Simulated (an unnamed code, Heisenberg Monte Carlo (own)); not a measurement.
## From J_ij to an ordering temperature, by hand: EuPd2

Task: from a short table of exchange couplings for EuPd2, derive the molecular field and what follows from it.

Method: PBEsol with U = 6 eV on Eu f; plane-wave spin-polarised DFT, collinear, default PAW files, exchange couplings from one run's states, in the unnamed code.

In doubt: couplings from runs with rigid moments are approximate, which bears on exchange couplings and what follows from them.

### 1. The structure

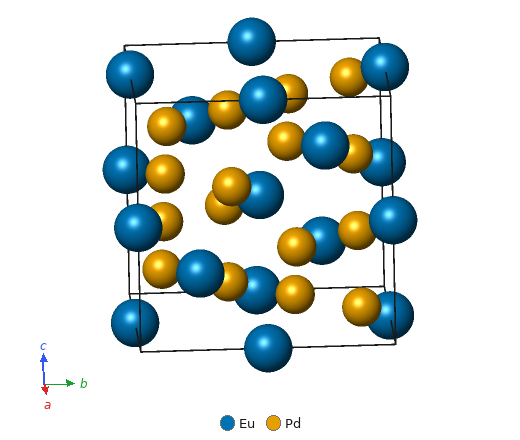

The cell as given, slightly off an axis (europium blue, palladium orange). This picture shows the conventional cell, with its axes. Some periodic images of atoms are drawn too.

### 2. Given

input.yaml reads:

```yaml
crystal:
  lattice:
    - [0.0, 3.885494814, 3.885494814]
    - [3.885494814, 0.0, 3.885494814]
    - [3.885494814, 3.885494814, 0.0]
  atoms:
    - { symbol: Eu, position: [0.25, 0.25, 0.25], spin: 7.0 }
    - { symbol: Eu, position: [0.0, 0.0, 0.0], spin: 7.0 }
    - { symbol: Pd, position: [0.625, 0.625, 0.125] }
    - { symbol: Pd, position: [0.625, 0.125, 0.625] }
    - { symbol: Pd, position: [0.625, 0.625, 0.625] }
    - { symbol: Pd, position: [0.125, 0.625, 0.625] }
magnetization:
  spin_polarized: true
kpoints:
  mp_grid: { grid: [8, 8, 8] }
  band_path:
    path:
      - [0.0, 0.0, 0.0]
      - [0.5, 0.0, 0.5]
      - [0.625, 0.25, 0.625]
      - [0.375, 0.375, 0.75]
      - [0.0, 0.0, 0.0]
      - [0.5, 0.5, 0.5]
      - [0.5, 0.25, 0.75]
    npoints: 11
hamiltonian:
  xc: pbesol
  hubbard:
    sites: [{ species: Eu, l: f, u_eff: 6.0 }]
    projectors: ortho-atomic
scf:
  occupations: { method: fermi_dirac, width: 0.05 }
  lower_state_search: "off"
output:
  write_bands: true
  eigenstates:
    nscf_kmesh: { grid: [8, 8, 8] }
    top_band: c159
    exchange_couplings: { magnetic: [{ species: Eu }] }
checkpoint:
  read: ground.run
```

The run is started by

```console
dft run input.yaml --threads 4 --pin off --max-ram 15360MiB --backend cpu --events-out ev --progress --plain --runs-dir out
```

Numbers of over 12 decimals in the logs are rounded to 6 here.

Log:

```text
Engine: dft, aarch64-unknown-linux-gnu
Pseudopotentials: kind: paw
Pseudopotential: Eu, paw, valence charge 17, recommended cutoff 420 eV (normal), Eu.paw
Pseudopotential: Pd, paw, valence charge 18, recommended cutoff 420 eV (normal), Pd.paw
Functional definition: PBEsol
  exchange = pbesol_x
  correlation = pbesol_c
Crystal: 6 atoms, lattice volume = 117.319 Å³
Basis set: ecut = 420 eV, 2277 PW (Γ)
[...]
k-point 1 ↑: bands = [... 49 lower, 15.0720, 15.1669, 15.1669, 15.2695, 15.2840, 15.2840, 15.3059, 16.1017, ... 15 higher]
  k-point 2 ↑: bands = [... 49 lower, 14.9517, 15.0573, 15.0573, 15.1321, 15.2824, 15.2824, 15.3185, 15.5881, ... 15 higher]
  k-point 28 ↓: bands = [... 49 lower, 19.3464, 19.9999, 19.9999, 20.9410, 20.9410, 22.3921, 22.3921, 22.6000, ... 15 higher]
Occupation matrices written to <dir>
[key lines of the parts left out:]
SCF converged after 2 iterations
Magnetization: 14.2015 μB (60.1008 up, 45.8992 down)
Free energy (F): -44958.923947 eV
Fermi energy:    16.530454 eV
```

Wall time 14 min (4 threads of Arm Neoverse V1, shared host); peak memory 3.9 GiB; 57 min of CPU time.

This run about the ferromagnetic state, at constrained moments, gave the couplings below. The convention is E = −Σ J_ij e_i·e_j over ordered pairs of unit vectors, so every pair counts twice and J > 0 favours parallel moments. The Eu atoms that carry the moments see the same couplings, so one of them stands for all; s is +1 for neighbours whose moment is parallel in this state and −1 for opposed ones.

| distance (Å) | neighbours z | s | J (meV) |
| --- | --- | --- | --- |
| 3.36 | 4 | +1 | 2.27 |
| 5.49 | 12 | +1 | 0.173 |
| 6.44 | 12 | +1 | 0.214 |
| 7.77 | 6 | +1 | 0.0344 |
| 8.47 | 12 | +1 | 0.014 |
| 9.52 | 24 | +1 | 0.025 |
| 10.09 | 16 | +1 | 0.0222 |

Shells beyond 10.09 Å are left out: from this cut on the running sum stays, over the next shells, within 2.5 % of the sum out to 11.0 Å, so closeness to the program's value is partly built in; the exercise shows the formula.

### 3. Mean-field temperature

In mean field each spin sees h = 2 J₀ m along its own direction, with J₀ = Σ z s J (the 2 comes from counting each pair twice). For classical unit spins m = coth x − 1/x with x = h/k_BT, which is x/3 for small x, so order sets in at k_BT = 2 J₀/3.

| distance (Å) | z × s × J | term (meV) | running J₀ (meV) | 2 J₀/3k_B (K) |
| --- | --- | --- | --- | --- |
| 3.36 | 4 × (+1) × (2.27) | 9.08 | 9.08 | 70.2 |
| 5.49 | 12 × (+1) × (0.173) | 2.08 | 11.2 | 86.3 |
| 6.44 | 12 × (+1) × (0.214) | 2.57 | 13.7 | 106 |
| 7.77 | 6 × (+1) × (0.0344) | 0.206 | 13.9 | 108 |
| 8.47 | 12 × (+1) × (0.014) | 0.168 | 14.1 | 109 |
| 9.52 | 24 × (+1) × (0.025) | 0.600 | 14.7 | 114 |
| 10.09 | 16 × (+1) × (0.0222) | 0.355 | 15.1 | 116 |

With k_B = 0.08617 meV/K: T = 2 × 15.05 / (3 × 0.08617) = 116 K. The program, summing all shells, gives 121 K.

### 4. Energies of other orders

The energy of a collinear order is −Σ z s J a spin, with the signs s of that order. Summed by program over every pair out to 11.0 Å, against the free energies of self-consistent runs at a smearing of 0.05 eV (meV a magnetic atom, above «ferro ++»; q in fractions of the reciprocal vectors of the smallest cell):

| typed order | from the couplings | self-consistent | largest moment (μB) |
| --- | --- | --- | --- |
| antiferro q=(0,0,1/2) +−+− | 12.1 | 11.9 | 6.93 |
| antiferro q=(0,1/2,1/2) +−+− | 15.8 | 15.4 | 6.92 |
| antiferro q=(0,0,1/2) +−−+ | 18.4 | 17.6 | 6.91 |
| antiferro +− | 24.4 | 23.3 | 6.90 |

### 5. Outcome

```
J₀ from the table                     : 15.1 meV
mean-field temperature by hand        : 116 K
mean-field temperature of the program : 121 K
```

What this shows: The table gives J₀ = 15.1 meV and a mean-field temperature of 116 K, 3.7 % from the program's value. Summed by distance, the neighbours at 3.36 Å support the order most, with 9.08 meV. The couplings miss the energies of the other orders by up to 5 %; leaving out the last 1 Å of pairs moves the sums by up to 0.709 meV. Fluctuations lower the estimate: 97.8 K by Tyablikov, 89.4 K by Monte Carlo (own code), smoothed heat-capacity peak and 102 K by its susceptibility peak, against 121 K in mean field.

**Limits.** Couplings at another state differ pair by pair by 17 % of their summed size (both at rigid moments); this tests the other formula, not the couplings tabled. In sibling runs with other settings (the kind of rotation, the Hubbard U and the functional; 1 of 5 at rigid moments) the mean-field temperature, where this order stays the lowest by its couplings, runs from 101 to 179 K. This exercise is set only for crystals whose listed pairs give the program's mean-field value within 4 %, so that agreement is no test of the method. Temperatures are for classical spins of fixed length. Couplings of f moments are uncertain: rigid ones can be several times the constrained ones, and both can miss. The cell is a computed entry of a database, at its computed volume; whether it is the phase that this substance takes at low temperature was not checked, so the results belong to this structure alone. The program's own search for lower states was off in the run that this rests on. The 4f shell is half filled, so it carries no orbital moment to first order.

[Logs and program files are shortened in this print: banners, set-up blocks, solver, clock and traceback lines can be left out without a mark of their own.]

[Logs are printed without paths, hosts, clocks, repeated set-up lines and the standing remarks that a program may print on its own settings, such as how far it seeks lower states.]

[Hosts, paths, dates, database ids (printed as entryN), source tags and the programs' standing remarks are cut or masked in the printed files.]

[Where a cell is said to come from a database of computed structures, the database is the Materials Project.]
